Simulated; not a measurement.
# Molecular dynamics, with input and output: C6H10O2

- system: C6H10O2, SMILES CC=CC(=O)OCC
- method: RKS r2SCAN-d4/def2-SVP

The geometry comes from this level: PBE0-D4/def2-TZVP. Figures and captions count atoms from 1; the log counts them from 0 in places.

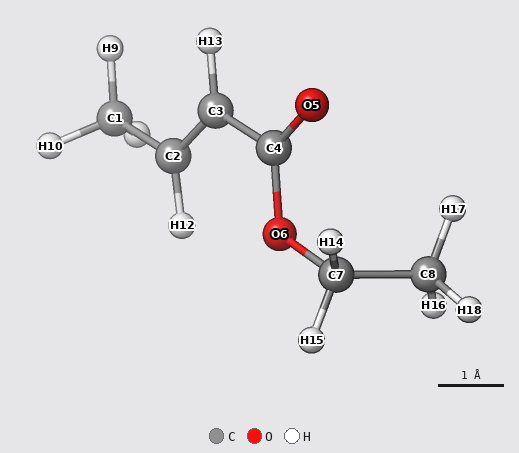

Figure 1. The input geometry (ball-and-stick view, seen at a tilt; atoms are numbered from 1 in the order of the input).

The input:
```yaml
crystal:
  periodic: [false, false, false]
  atoms:
    - {symbol: C, position_ang: [-2.970265, 1.709132, 0.317816]}
    - {symbol: C, position_ang: [-1.699701, 0.942148, 0.342168]}
    - {symbol: C, position_ang: [-0.527230, 1.404756, -0.083695]}
    - {symbol: C, position_ang: [0.730469, 0.641915, -0.061400]}
    - {symbol: O, position_ang: [1.777012, 1.083327, -0.468160]}
    - {symbol: O, position_ang: [0.595273, -0.587549, 0.459219]}
    - {symbol: C, position_ang: [1.777104, -1.393701, 0.494538]}
    - {symbol: C, position_ang: [2.001044, -2.104744, -0.817863]}
    - {symbol: H, position_ang: [-2.834644, 2.709438, -0.095470]}
    - {symbol: H, position_ang: [-3.383275, 1.801639, 1.327405]}
    - {symbol: H, position_ang: [-3.725244, 1.185027, -0.276892]}
    - {symbol: H, position_ang: [-1.739401, -0.069177, 0.737895]}
    - {symbol: H, position_ang: [-0.424985, 2.405246, -0.490311]}
    - {symbol: H, position_ang: [2.629742, -0.761630, 0.748187]}
    - {symbol: H, position_ang: [1.601963, -2.102295, 1.305229]}
    - {symbol: H, position_ang: [1.132625, -2.710526, -1.084576]}
    - {symbol: H, position_ang: [2.191986, -1.387495, -1.616876]}
    - {symbol: H, position_ang: [2.867539, -2.765500, -0.737207]}
basis:
  gaussian: {orbitals: def2-SVP}
hamiltonian: {xc: {name: r2SCAN}, dispersion: d4}
md: {timestep: 1 fs, n_steps: 20, ensemble: nvt_nose_hoover, temperature: 300, initial_velocities: maxwell_boltzmann, seed: 128}
```

Launch command:
```bash
dft run in.yaml --threads 2 --pin off --events-out ev --progress --plain --max-ram 32768MiB --backend cpu
```

Log:
```
Functional definition: r2SCAN
  name "r2SCAN"
  cite "Furness, Kaplan, Ning, Perdew & Sun, J. Phys. Chem. Lett. 11, 8208 (2020) doi:10.1021/acs.jpclett.0c02405"
  cite "Furness, Kaplan, Ning, Perdew & Sun, J. Phys. Chem. Lett. 11, 9248 (2020) doi:10.1021/acs.jpclett.0c03077"
  parent r2scan
  parameter k0 = 0.174
  parameter k1 = 0.065
  parameter a1 = 4.9479
  exchange = r2scan_x(k0 = k0, k1 = k1, a1 = a1)
  correlation = r2scan_c
1814 factors; their error is unknown
mean field evaluation 1: about -10452.7959 eV, gradient 7.4e1 eV
mean field evaluation 2: about -10443.8828 eV, gradient 9.9e1 eV
mean field evaluation 4: about -10465.4648 eV, gradient 6.6e0 eV
mean field evaluation 8: about -10465.5576 eV, gradient 3.9e-1 eV
mean field evaluation 16: about -10465.4685 eV, gradient 2.9e-3 eV
mean field -10465.46845113 eV, -384.5988718297 hartree, gradient 4.7e-6 eV, S^2 0.000000; 0 other end points of the search recorded, 0 dependent functions left out
the calculation of the forces begins
reference -10465.46846354 eV, -384.5988722857 hartree; 31, 31 occupied and 131, 131 virtual orbitals, 1814 factors
md step     0: t =     0.00 fs  T =   300.0 K  F+E_penalty+E_count = -10465.56937928 eV  E_kin = 0.620448 eV  conserved = -10464.94893128 eV  (32 SCF iters)
these checks for a lower state are left out or cut short: starts, cluster_reference, orbital_swaps, neighbouring_geometries, increment
1814 factors; their error is unknown
mean field -10465.41540047 eV, -384.5969222538 hartree, gradient 1.3e-5 eV, S^2 0.000000; 0 other end points of the search recorded, 0 dependent functions left out
[... from here on the field's lines of each further geometry are left out, up to the last ...]
md step     1: t =     1.00 fs  T =   275.8 K  F+E_penalty+E_count = -10465.51635211 eV  E_kin = 0.570423 eV  conserved = -10464.94593068 eV  (33 SCF iters, 3 dispersion substeps)
md step     2: t =     2.00 fs  T =   233.4 K  F+E_penalty+E_count = -10465.42414441 eV  E_kin = 0.482610 eV  conserved = -10464.94154585 eV  (33 SCF iters, 3 dispersion substeps)
md step     3: t =     3.00 fs  T =   199.9 K  F+E_penalty+E_count = -10465.35554055 eV  E_kin = 0.413487 eV  conserved = -10464.94209235 eV  (33 SCF iters, 3 dispersion substeps)
md step     4: t =     4.00 fs  T =   174.8 K  F+E_penalty+E_count = -10465.30617842 eV  E_kin = 0.361566 eV  conserved = -10464.94470122 eV  (34 SCF iters, 3 dispersion substeps)
md step     5: t =     5.00 fs  T =   142.7 K  F+E_penalty+E_count = -10465.23931043 eV  E_kin = 0.295067 eV  conserved = -10464.94440164 eV  (34 SCF iters, 3 dispersion substeps)
md step     6: t =     6.00 fs  T =   103.9 K  F+E_penalty+E_count = -10465.15643739 eV  E_kin = 0.214803 eV  conserved = -10464.94187274 eV  (34 SCF iters, 3 dispersion substeps)
md step     7: t =     7.00 fs  T =    75.1 K  F+E_penalty+E_count = -10465.09445022 eV  E_kin = 0.155274 eV  conserved = -10464.93949613 eV  (34 SCF iters, 3 dispersion substeps)
md step     8: t =     8.00 fs  T =    73.2 K  F+E_penalty+E_count = -10465.08999556 eV  E_kin = 0.151412 eV  conserved = -10464.93899524 eV  (34 SCF iters, 3 dispersion substeps)
md step     9: t =     9.00 fs  T =   100.9 K  F+E_penalty+E_count = -10465.14976122 eV  E_kin = 0.208695 eV  conserved = -10464.94161362 eV  (34 SCF iters, 3 dispersion substeps)
md step    10: t =    10.00 fs  T =   139.4 K  F+E_penalty+E_count = -10465.23341341 eV  E_kin = 0.288354 eV  conserved = -10464.94582627 eV  (34 SCF iters, 3 dispersion substeps)
md step    11: t =    11.00 fs  T =   161.9 K  F+E_penalty+E_count = -10465.28053375 eV  E_kin = 0.334913 eV  conserved = -10464.94669594 eV  (34 SCF iters, 3 dispersion substeps)
md step    12: t =    12.00 fs  T =   164.3 K  F+E_penalty+E_count = -10465.28119543 eV  E_kin = 0.339844 eV  conserved = -10464.94279288 eV  (34 SCF iters, 3 dispersion substeps)
md step    13: t =    13.00 fs  T =   170.0 K  F+E_penalty+E_count = -10465.29056201 eV  E_kin = 0.351569 eV  conserved = -10464.94084059 eV  (34 SCF iters, 3 dispersion substeps)
md step    14: t =    14.00 fs  T =   190.7 K  F+E_penalty+E_count = -10465.33611474 eV  E_kin = 0.394310 eV  conserved = -10464.94412321 eV  (34 SCF iters, 3 dispersion substeps)
md step    15: t =    15.00 fs  T =   207.4 K  F+E_penalty+E_count = -10465.37275849 eV  E_kin = 0.428890 eV  conserved = -10464.94673698 eV  (34 SCF iters, 3 dispersion substeps)
md step    16: t =    16.00 fs  T =   202.1 K  F+E_penalty+E_count = -10465.36015802 eV  E_kin = 0.418078 eV  conserved = -10464.94554250 eV  (34 SCF iters, 3 dispersion substeps)
md step    17: t =    17.00 fs  T =   180.9 K  F+E_penalty+E_count = -10465.31268233 eV  E_kin = 0.374107 eV  conserved = -10464.94262032 eV  (34 SCF iters, 3 dispersion substeps)
md step    18: t =    18.00 fs  T =   163.5 K  F+E_penalty+E_count = -10465.27401329 eV  E_kin = 0.338234 eV  conserved = -10464.94037596 eV  (32 SCF iters, 3 dispersion substeps)
md step    19: t =    19.00 fs  T =   165.6 K  F+E_penalty+E_count = -10465.27808593 eV  E_kin = 0.342564 eV  conserved = -10464.94067855 eV  (34 SCF iters, 3 dispersion substeps)
the calculation of the forces begins
reference -10465.21830514 eV, -384.5896791341 hartree; 31, 31 occupied and 131, 131 virtual orbitals, 1814 factors
1814 factors; their error is unknown
mean field evaluation 192: about -10465.3029 eV, gradient 3.7e-1 eV
mean field -10465.21829271 eV, -384.5896786775 hartree, gradient 2.8e-5 eV, S^2 0.000000; 1 other end points of the search recorded, 0 dependent functions left out
the calculation of the forces begins
reference -10465.21830514 eV, -384.5896791341 hartree; 31, 31 occupied and 131, 131 virtual orbitals, 1814 factors
md step    20: t =    20.00 fs  T =   183.9 K  F+E_penalty+E_count = -10465.31867664 eV  E_kin = 0.380318 eV  conserved = -10464.94414316 eV  (32 SCF iters, 3 dispersion substeps)
```

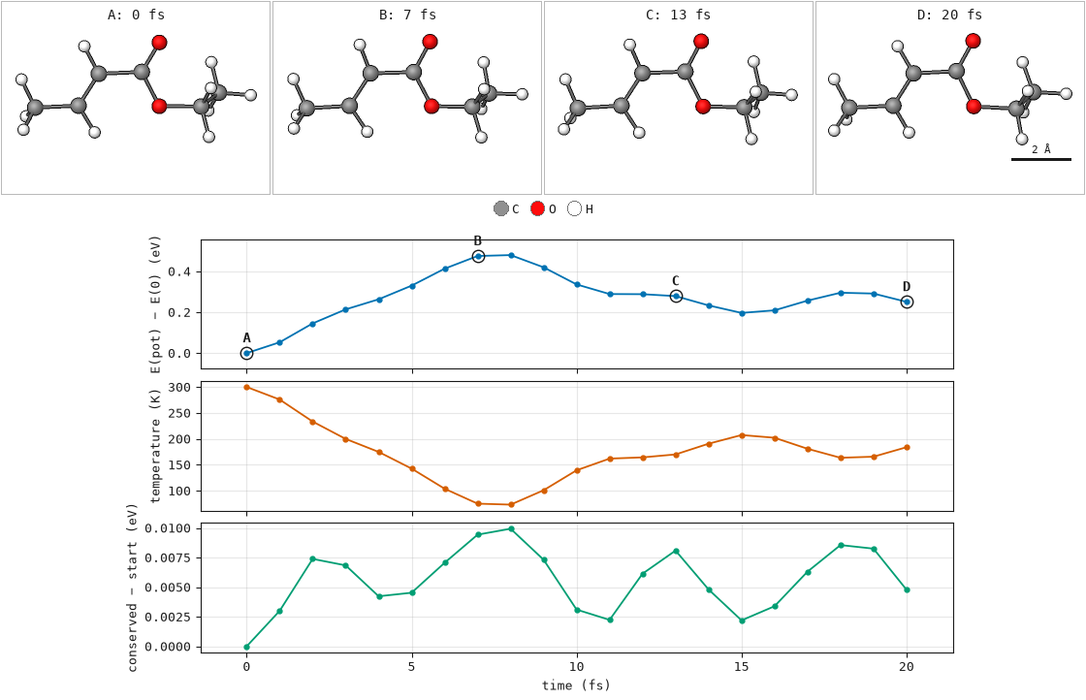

Figure 2. Frames of the molecular dynamics (ball-and-stick, seen at a tilt) above the curves, on which the letters mark them. The trajectory kept here has 21 frames over 20 fs. The temperature starts at 300 K, ranges from 73 to 300 K and averages 175 K over the second half. The potential energy ends 0.251 eV above its first value. The conserved quantity stays within 0.0099 eV. After an unweighted best fit of the last frame on the first, the root-mean-square displacement is 0.11 Å, and H11 has moved furthest (0.21 Å).

```
Total energy: -10465.31868906 eV, -384.5933681753 hartree
Atom 0 at    -3.002904     1.676568     0.271436 Å, force     0.421822    -0.512703     0.112297 eV/Å
Atom 1 at    -1.664726     0.976773     0.404150 Å, force    -1.212225     0.698093     0.011308 eV/Å
Atom 2 at    -0.497009     1.429020    -0.057871 Å, force    -0.381539    -0.175753    -0.132324 eV/Å
Atom 3 at     0.753738     0.661623    -0.067813 Å, force    -0.163921     0.098664     0.434323 eV/Å
Atom 4 at     1.780145     1.134940    -0.498624 Å, force     0.483775    -0.561104    -0.060137 eV/Å
Atom 5 at     0.602119    -0.574812     0.490986 Å, force     0.436282    -0.103539    -0.455988 eV/Å
Atom 6 at     1.744683    -1.481316     0.511035 Å, force     1.287236     2.095900    -0.286910 eV/Å
Atom 7 at     1.997000    -2.112653    -0.857145 Å, force    -0.227654    -0.895837     1.208597 eV/Å
Atom 8 at    -2.957940     2.643406    -0.266908 Å, force     0.002266    -0.275624     0.176241 eV/Å
Atom 9 at    -3.559615     1.782573     1.225045 Å, force     0.433019     0.180369     0.016348 eV/Å
Atom 10 at    -3.639396     0.960432    -0.269399 Å, force    -0.191293     0.142910    -0.396196 eV/Å
Atom 11 at    -1.703555    -0.009218     0.835271 Å, force     0.041336    -0.644573     0.381999 eV/Å
Atom 12 at    -0.482980     2.395586    -0.543090 Å, force     0.387683     0.451445    -0.182856 eV/Å
Atom 13 at     2.651251    -0.877644     0.809606 Å, force    -0.633251    -0.304483    -0.158540 eV/Å
Atom 14 at     1.519194    -2.131226     1.343429 Å, force    -0.131847    -0.817291     0.169821 eV/Å
Atom 15 at     1.125025    -2.749248    -1.024508 Å, force    -0.260558    -0.099032    -0.672616 eV/Å
Atom 16 at     2.097829    -1.330604    -1.612003 Å, force     0.103280     0.011405    -0.205248 eV/Å
Atom 17 at     2.877409    -2.810980    -0.846448 Å, force    -0.394413     0.711154     0.039882 eV/Å
Dipole moment:    -0.444579    -0.329435     0.138902 e Å
```

Trajectory as extended XYZ (Å, eV, eV/Å), 6 of the 21 frames kept, from step=0 to step=20:
```
18
Properties=species:S:1:pos:R:3:forces:R:3 step=0 time_fs=0.0 energy=-10465.56938 temperature=300.0
C    -2.9703    1.7091    0.3178    0.1508  -0.0769  -0.0039
C    -1.6997    0.9421    0.3422   -0.6199   0.0030   0.1330
C    -0.5272    1.4048   -0.0837    0.5119  -0.0163  -0.0995
C     0.7305    0.6419   -0.0614   -0.3458   0.1646   0.0099
O     1.7770    1.0833   -0.4682    0.6360   0.2139  -0.2366
O     0.5953   -0.5875    0.4592   -0.2138  -0.2800   0.1600
C     1.7771   -1.3937    0.4945   -0.0828  -0.0730  -0.1196
C     2.0010   -2.1047   -0.8179   -0.0136   0.0532   0.1466
H    -2.8346    2.7094   -0.0955    0.0254   0.2883  -0.1158
H    -3.3833    1.8016    1.3274   -0.1427   0.0208   0.2721
H    -3.7252    1.1850   -0.2769   -0.2326  -0.1396  -0.1466
H    -1.7394   -0.0692    0.7379    0.0030  -0.3536   0.1345
H    -0.4250    2.4052   -0.4903    0.0490   0.3439  -0.1436
H     2.6297   -0.7616    0.7482    0.2604   0.2020   0.0740
H     1.6020   -2.1023    1.3052   -0.0357  -0.2179   0.2402
H     1.1326   -2.7105   -1.0846   -0.2469  -0.1672  -0.0806
H     2.1920   -1.3875   -1.6169    0.0609   0.2147  -0.2286
H     2.8675   -2.7655   -0.7372    0.2363  -0.1799   0.0047
18
Properties=species:S:1:pos:R:3:forces:R:3 step=4 time_fs=4.0 energy=-10465.30618 temperature=174.8
C    -2.9822    1.6818    0.3061   -0.1566   0.8356  -0.1473
C    -1.6973    0.9630    0.3639    0.1007  -1.2562   0.0103
C    -0.5158    1.4072   -0.0845    0.4774   0.4971  -0.0352
C     0.7296    0.6226   -0.0720    0.2408   0.9838   0.0922
O     1.7722    1.1055   -0.4727    0.1354  -0.4241  -0.0314
O     0.6149   -0.5945    0.4641   -0.9272   0.1483   0.2852
C     1.7683   -1.3891    0.4902   -0.5699  -1.6946   0.4215
C     1.9735   -2.1029   -0.8032    0.5226   0.3707  -1.6749
H    -2.8376    2.6830   -0.1203    0.0830   0.1582  -0.1003
H    -3.3608    1.8580    1.3254   -0.3886  -0.2953  -0.0180
H    -3.7444    1.1976   -0.3439    0.1815  -0.1611   0.5127
H    -1.6925   -0.0780    0.7822   -0.1154   0.6600  -0.3227
H    -0.2949    2.4319   -0.4507   -0.5549  -0.4140  -0.0187
H     2.6312   -0.7978    0.7798    0.4401   0.2515   0.1015
H     1.5713   -2.2106    1.2324    0.1190   0.8886  -0.0031
H     1.1384   -2.7366   -1.1825    0.2894   0.0867   0.7115
H     2.1973   -1.4180   -1.6526   -0.0720   0.0607   0.4252
H     2.8949   -2.6664   -0.6646    0.1949  -0.6961  -0.2083
18
Properties=species:S:1:pos:R:3:forces:R:3 step=8 time_fs=8.0 energy=-10465.09000 temperature=73.2
C    -2.9951    1.6654    0.2933    0.3015   1.8275   0.4283
C    -1.6936    0.9714    0.3847    0.7728   0.3018  -1.0153
C    -0.4995    1.4141   -0.0850   -0.5508  -0.4055   0.5965
C     0.7316    0.6154   -0.0813    0.5571   1.2250   0.3031
O     1.7690    1.1237   -0.4777   -0.0003  -0.8429   0.0220
O     0.6257   -0.5999    0.4716   -1.3198   0.6834   0.1784
C     1.7547   -1.4026    0.4902    1.3123  -0.0226   0.1603
C     1.9546   -2.0973   -0.8069    2.7199  -0.5761  -0.9039
H    -2.8313    2.6758   -0.1572   -0.1191  -0.4022   0.1651
H    -3.3925    1.8716    1.3189   -0.1786  -0.3778  -0.5078
H    -3.7462    1.1813   -0.3463   -0.0376  -0.3994   0.2409
H    -1.6624   -0.0238    0.7928   -0.1846  -0.7986   0.2484
H    -0.2417    2.4181   -0.4214   -0.5897   0.2504  -0.3455
H     2.6799   -0.8059    0.8189   -1.0854  -0.7129  -0.4692
H     1.5526   -2.2133    1.1786   -0.1182  -0.0427   0.9992
H     1.1707   -2.7596   -1.1856   -0.2819  -0.2422   0.5222
H     2.1951   -1.4302   -1.6404    0.0013   0.4473  -0.0542
H     2.9362   -2.6608   -0.6265   -1.1989   0.0873  -0.5683
18
Properties=species:S:1:pos:R:3:forces:R:3 step=12 time_fs=12.0 energy=-10465.28119 temperature=164.3
C    -3.0043    1.6689    0.2846    0.6832  -0.0674  -0.0016
C    -1.6814    0.9796    0.3946    0.1809  -0.7356  -0.3753
C    -0.4893    1.4173   -0.0787   -0.8604  -0.1012   0.4315
C     0.7398    0.6231   -0.0864    0.0741   0.7310   0.7447
O     1.7664    1.1343   -0.4827    0.5615  -0.7777  -0.1721
O     0.6245   -0.5989    0.4807   -0.9656   0.9469  -0.1894
C     1.7528   -1.4208    0.4927   -1.0052  -1.5533   0.0463
C     1.9646   -2.0971   -0.8229   -0.0829   0.1703  -0.4057
H    -2.8404    2.6322   -0.1806   -0.1636   0.6361  -0.3002
H    -3.4568    1.8345    1.2589   -0.2250   0.0264   0.5353
H    -3.7464    1.1102   -0.3104    0.1955  -0.1636  -0.0234
H    -1.6597   -0.0453    0.8231   -0.1525   0.3497  -0.2043
H    -0.2771    2.4290   -0.4391   -0.4276   0.0252  -0.2543
H     2.6161   -0.8873    0.8056    1.1777   0.8799   0.3321
H     1.5236   -2.1996    1.2465    0.1222   0.2399   0.0257
H     1.1719   -2.8060   -1.1105   -0.1413   0.2903   0.0478
H     2.1887   -1.3852   -1.6285   -0.1859   0.0553  -0.0608
H     2.8488   -2.6681   -0.6645    1.2147  -0.9522  -0.1762
18
Properties=species:S:1:pos:R:3:forces:R:3 step=16 time_fs=16.0 energy=-10465.36016 temperature=202.1
C    -3.0057    1.6742    0.2769    0.2641  -0.1980   0.2021
C    -1.6674    0.9804    0.3993   -0.9590  -0.4681   0.0810
C    -0.4896    1.4198   -0.0674   -0.5379   0.6997  -0.2178
C     0.7490    0.6403   -0.0823   -0.4136   0.2909   0.8499
O     1.7691    1.1374   -0.4894    0.9427  -0.5661  -0.3017
O     0.6142   -0.5893    0.4879   -0.1738   0.5160  -0.4651
C     1.7446   -1.4535    0.4974    0.8541   0.4642   0.9446
C     1.9792   -2.0981   -0.8432    0.4163  -1.2498   0.5262
H    -2.8779    2.6520   -0.2337   -0.3254  -0.2940   0.1854
H    -3.5418    1.7966    1.2494    0.5226   0.1627  -0.2046
H    -3.7173    1.0171   -0.2766    0.3921   0.3005  -0.1577
H    -1.6788   -0.0367    0.8322   -0.0281   0.2286  -0.0883
H    -0.3751    2.4399   -0.4923   -0.0714  -0.5164   0.0825
H     2.6581   -0.8819    0.8174   -0.5548  -0.1362  -0.2152
H     1.5099   -2.1604    1.3270    0.1900   0.0044  -0.5624
H     1.1504   -2.8130   -1.0303    0.0282   0.5474  -0.5207
H     2.1567   -1.3325   -1.6244   -0.2020  -0.4214   0.1049
H     2.8733   -2.7741   -0.7404   -0.3440   0.6356  -0.2431
18
Properties=species:S:1:pos:R:3:forces:R:3 step=20 time_fs=20.0 energy=-10465.31868 temperature=183.9
C    -3.0029    1.6766    0.2714    0.4218  -0.5127   0.1123
C    -1.6647    0.9768    0.4042   -1.2122   0.6981   0.0113
C    -0.4970    1.4290   -0.0579   -0.3815  -0.1758  -0.1323
C     0.7537    0.6616   -0.0678   -0.1639   0.0987   0.4343
O     1.7801    1.1349   -0.4986    0.4838  -0.5611  -0.0601
O     0.6021   -0.5748    0.4910    0.4363  -0.1035  -0.4560
C     1.7447   -1.4813    0.5110    1.2872   2.0959  -0.2869
C     1.9970   -2.1127   -0.8571   -0.2277  -0.8958   1.2086
H    -2.9579    2.6434   -0.2669    0.0023  -0.2756   0.1762
H    -3.5596    1.7826    1.2250    0.4330   0.1804   0.0163
H    -3.6394    0.9604   -0.2694   -0.1913   0.1429  -0.3962
H    -1.7036   -0.0092    0.8353    0.0413  -0.6446   0.3820
H    -0.4830    2.3956   -0.5431    0.3877   0.4514  -0.1829
H     2.6513   -0.8776    0.8096   -0.6333  -0.3045  -0.1585
H     1.5192   -2.1312    1.3434   -0.1318  -0.8173   0.1698
H     1.1250   -2.7492   -1.0245   -0.2606  -0.0990  -0.6726
H     2.0978   -1.3306   -1.6120    0.1033   0.0114  -0.2052
H     2.8774   -2.8110   -0.8464   -0.3944   0.7112   0.0399
```

Summary:

| quantity | value |
| --- | --- |
| outcome | finished |
| mean temperature over the second half | 175 K |
| trajectory | 20 steps, 20 fs |
| ensemble | nvt_nose_hoover |
| temperature in the input | 300 K |
| time step | 1 fs |
| potential energy (last step) | −10465.3187 eV |
| mean-field energy (last step) | −10465.2183 eV |
| dispersion energy (last step) | −0.1004 eV |
| SCF solution under orbital rotations (last step) | stable |
| largest force (length of the vector) (last step) | 2.476 eV/Å |
| dipole moment (last step) | 2.74 D |
| hardware | 2 CPU threads, shared host |
| wall time | 1.8 min (CPU time 3.5 min) |
| peak memory | 0.77 GiB |

Notes:

So short a trajectory is not equilibrated. The temperature stays far from the 300 K of the thermostat over the second half: the run isn't equilibrated.

Hardware used: 2 threads of AMD EPYC 7R13. The machine was shared with other jobs. The program was a development build.
